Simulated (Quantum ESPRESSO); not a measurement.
# CaF₂: electron bands

Fluorite (CaF₂) in the cubic space group Fm3̄m, with a = 5.462 Å. The plot shows bands taken from a PBE calculation by Quantum ESPRESSO (a plane-wave cutoff of 980 eV). Dots are the computed points. Zero is the top of the valence band.

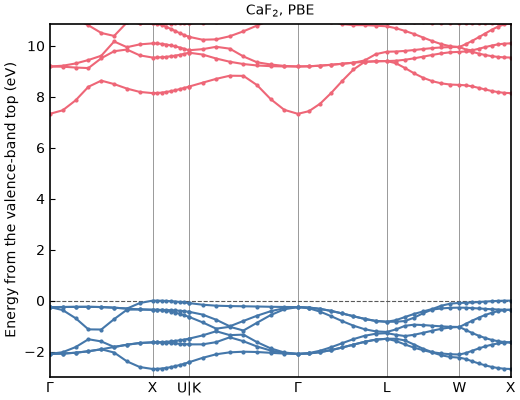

**Where on the path is the highest filled state?** At X.

**Where does the lowest empty state lie?** At Γ.

**Is the gap on this path direct, and how large is it?** Indirect, 7.33 eV; the smallest vertical gap is 7.58 eV.

Gaps from PBE tend to fall short of measured ones, often by a third or more.

Measured cost of this study's runs, whether or not they are used above (Quantum ESPRESSO's pw.x, PBE, CaF2, 3 atoms, cutoff 72 Ry), all on 4 MPI ranks of Arm Neoverse V1, shared host:

| run | k-mesh | wall time |
| --- | --- | --- |
| SCF | 6×6×6 | 4.6 s |
| bands at fixed density | – | 4.5 s |

Each time is that of one step. Some steps read the files of earlier runs, which need not all be listed here.

[This study's Quantum ESPRESSO runs used version 7.5.]
